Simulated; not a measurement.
## Atomic calculation, with input and output: Nd⁺

The neodymium ion Nd⁺ in the configuration [Xe] 4f4 6s1. Computed at this level: scalar-relativistic Kohn-Sham, PBE, spin-unpolarised, spherical densities, finite nucleus (the in-house radial solver).

## The input
```
Z 60
configuration [Xe] 4f4 6s1
relativity scalar-relativistic
functional pbe,pbe
spin unpolarised
nucleus finite rms 4.9123 fm
c 137.035999084
```

Energies in input and log are in hartree, lengths in bohr (the nuclear radius in fm).

Hardware: 1 CPU thread, shared host.

## The program's output
```
1s      1   2.0000       -1595.05892899
2s      1   2.0000        -258.17869657
2p      1   6.0000        -230.83319713
3s      1   2.0000         -56.18154255
3p      1   6.0000         -47.55581117
3d      1  10.0000         -35.58647078
4s      1   2.0000         -11.34533792
4p      1   6.0000          -8.52041681
4d      1  10.0000          -4.50417512
4f      1   4.0000          -0.28108332
5s      1   2.0000          -1.70611396
5p      1   6.0000          -1.03059875
6s      1   1.0000          -0.30126839
Etot -9623.248123730842
Ekin 10241.088893425487
Encl -23358.719573629845
Eh 3716.368141902715
Exc -221.98558542919898
err 9.987283540427326e-09
it 15
```

## Orbitals

| orbital | occupation | energy (eV) | ⟨r⟩ (bohr) | outer maximum (bohr) |
| --- | --- | --- | --- | --- |
| 1s | 2 | −43403.8 | 0.02363 | 0.0151 |
| 2s | 2 | −7025.4 | 0.1010 | 0.0855 |
| 2p | 6 | −6281.3 | 0.08880 | 0.0689 |
| 3s | 2 | −1528.8 | 0.2663 | 0.244 |
| 3p | 6 | −1294.1 | 0.2645 | 0.239 |
| 3d | 10 | −968.357 | 0.2417 | 0.196 |
| 4s | 2 | −308.722 | 0.6073 | 0.565 |
| 4p | 6 | −231.852 | 0.6432 | 0.590 |
| 4d | 10 | −122.565 | 0.7071 | 0.619 |
| 5s | 2 | −46.426 | 1.473 | 1.32 |
| 5p | 6 | −28.044 | 1.724 | 1.50 |
| 6s | 1 | −8.198 | 4.020 | 3.54 |
| 4f | 4 | −7.649 | 1.107 | 0.663 |

## Slater integrals of the outer shells (hartree)

| integral | value |
| --- | --- |
| F0(4f,4f) | 0.8628 |
| F2(4f,4f) | 0.3907 |
| F4(4f,4f) | 0.2415 |
| F6(4f,4f) | 0.1728 |
| F0(4f,6s) | 0.2885 |
| G3(4f,6s) | 0.0144 |
| F0(4f,5p) | 0.6056 |
| F2(4f,5p) | 0.2255 |

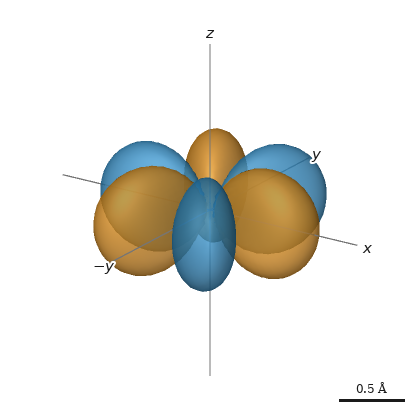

Fig. 1: One occupied orbital is shown. The surface of constant |ψ| that holds about 80 % of the electron is drawn, orange where ψ is positive and blue where it is negative. The radial function comes from the spherical calculation and is multiplied by a real spherical harmonic; the overall sign is chosen so that the largest lobe of P(r) is positive; at the scalar-relativistic level it is the large component. It is 4f(x(x²−3y²)). It has three nodal planes that hold the z axis and no radial node. The maximum of P² lies at 0.663 bohr, ⟨r⟩ = 1.11 bohr, 90 % of the charge lies within 1.97 bohr, and the eigenvalue is −7.65 eV, with 4 electrons in the shell.

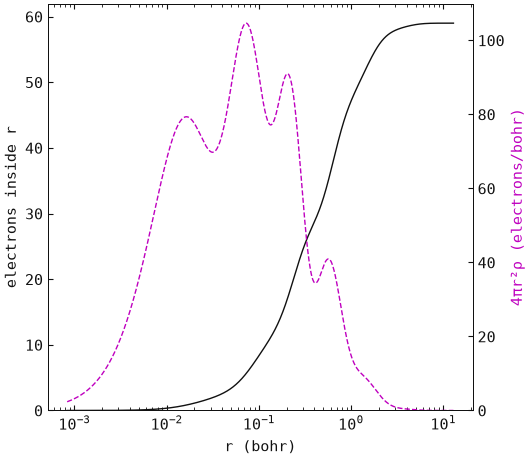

Fig. 2: The number of electrons inside radius r (solid) and the radial density 4πr²ρ (dashed). The count levels off at 59 electrons. Half of them lie within 0.423 bohr, 90 % within 1.58 bohr and 99 % within 3.81 bohr. The radial density has minima at 0.0317, 0.135 and 0.413 bohr, where the count stands at 2.0, 11.2 and 29.2; these part the shells that the density resolves.

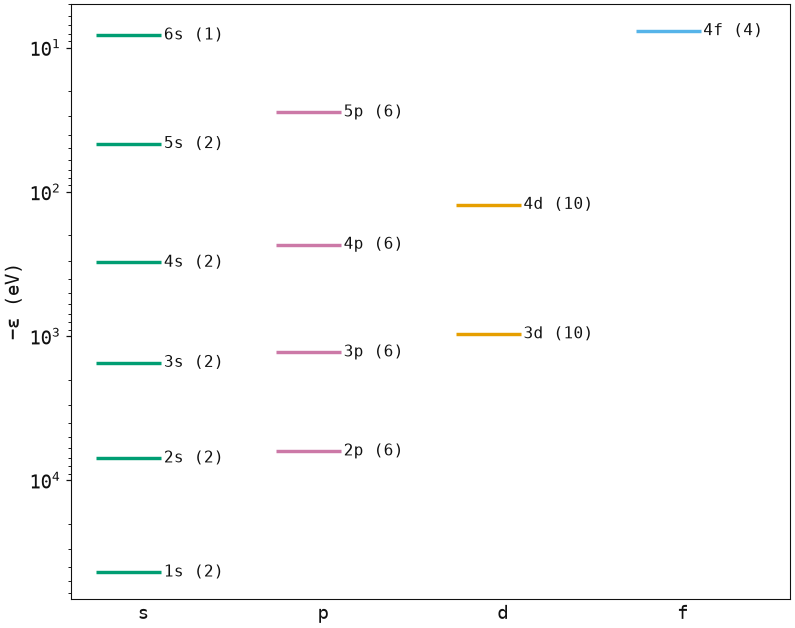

Fig. 3: All occupied levels, on a logarithmic scale of binding energy, are drawn by angular momentum (occupations in brackets). The highest occupied level is 4f at −7.65 eV. The highest 5 occupied levels, from the top down, are 4f (−7.65 eV), 6s (−8.20 eV), 5p (−28.0 eV), 5s (−46.4 eV), 4d (−122.6 eV).

## Results in brief

- outcome: converged
- total energy: −9623.2481 hartree
- kinetic energy: 10241.0889 hartree
- electron–nucleus energy: −23358.7196 hartree
- Hartree energy: 3716.3681 hartree
- exchange–correlation energy: −221.985585 hartree
- radius at density 0.001 e/bohr³: 4.60 bohr
- SCF iterations: 15

Cost: the run behind this took 0.13 s (wall time) on one thread (processor not recorded).
